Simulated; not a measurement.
**C6H7B: single-point calculation**

System: C6H7B (B(C5H4Me)).
Method: RKS PBE0-D4/def2-TZVPD.

The geometry comes from this level: r2SCAN-D4/def2-SVP.

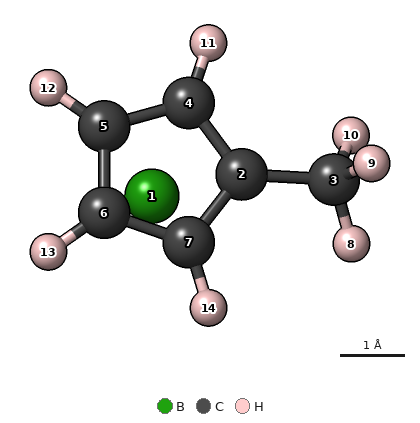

*The input geometry (ball-and-stick view, seen at a tilt; atoms are numbered from 1 in the order of the input).*

**Input file**
```yaml
crystal:
  periodic: [false, false, false]
  atoms:
    - {symbol: B, position_ang: [-0.606448, -0.276493, -1.338341]}
    - {symbol: C, position_ang: [0.477476, 0.205554, 0.202213]}
    - {symbol: C, position_ang: [1.849845, 0.788122, 0.123706]}
    - {symbol: C, position_ang: [-0.747052, 0.924272, 0.156928]}
    - {symbol: C, position_ang: [-1.819210, -0.003271, 0.130745]}
    - {symbol: C, position_ang: [-1.266161, -1.304507, 0.148594]}
    - {symbol: C, position_ang: [0.145431, -1.175504, 0.186323]}
    - {symbol: H, position_ang: [2.541877, 0.099461, -0.381302]}
    - {symbol: H, position_ang: [2.242271, 0.986120, 1.134376]}
    - {symbol: H, position_ang: [1.843624, 1.737148, -0.430974]}
    - {symbol: H, position_ang: [-0.837816, 2.002049, 0.023126]}
    - {symbol: H, position_ang: [-2.867609, 0.241455, -0.034286]}
    - {symbol: H, position_ang: [-1.815995, -2.232859, -0.000045]}
    - {symbol: H, position_ang: [0.859776, -1.991537, 0.078926]}
basis:
  gaussian: {orbitals: def2-TZVPD, initial_orbitals: start.molden}
hamiltonian: {xc: pbe0, dispersion: d4}
scf: {omitted_lower_state_checks: [starts]}
output: {orbitals: {seedname: orbitals}}
```

Run on 4 threads of Arm Neoverse V1, 23 GiB of memory available, shared host.

Run as:
```bash
dft run in.yaml --threads 4 --pin off --events-out ev --progress --plain --max-ram 4787MiB
```

**Log**
```
Functional definition: PBE0
  name "PBE0"
  cite "Adamo & Barone, J. Chem. Phys. 110, 6158 (1999) doi:10.1063/1.478522"
  cite "Perdew, Burke & Ernzerhof, Phys. Rev. Lett. 77, 3865 (1996) doi:10.1103/PhysRevLett.77.3865"
  parent pbe
  parameter a = 0.25
  parameter kappa = 0.804
  parameter beta = 0.06672455060314922
  exchange = (1 - a)*pbe_x(kappa = kappa, mu = beta*pi^2/3) + a*exact_x
  correlation = pbe_c(beta = beta)
these checks for a lower state are left out or cut short: starts
1566 factors; their error is unknown
mean field evaluation 1: about -7003.1715 eV, gradient 4.1e0 eV
mean field evaluation 2: about -7003.1918 eV, gradient 3.3e-2 eV
mean field evaluation 4: about -7003.1808 eV, gradient 6.0e-4 eV
mean field -7003.18082882 eV, -257.3621485327 hartree, gradient 1.8e-5 eV, S^2 0.000000; 0 other end points of the search recorded, 0 dependent functions left out
reference -7003.18087180 eV, -257.3621501122 hartree; 24, 24 occupied and 298, 298 virtual orbitals, 1566 factors
Total energy: -7003.46115193 eV, -257.3724502169 hartree
Checks for a lower state left out: starts
```

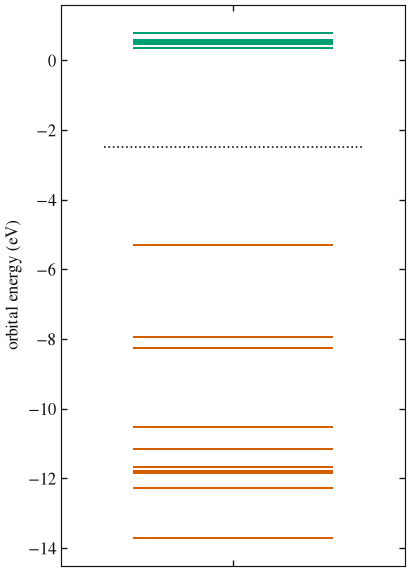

*Orbital energies near the frontier; the dotted line parts filled from empty levels, and levels within 0.02 eV of each other stand side by side.*

Highest filled −5.30 eV, lowest empty 0.35 eV, 5.65 eV apart.

**Summary**

| quantity | value |
| --- | --- |
| outcome | converged |
| total energy | −7003.4612 eV |
| mean-field energy | −7003.1809 eV |
| dispersion energy | −0.2803 eV |
| SCF solution under orbital rotations | stable |
| HOMO | −5.30 eV |
| LUMO | 0.35 eV |
| wall time | 6.5 s (CPU time 24 s) |
| peak memory | 0.91 GiB |
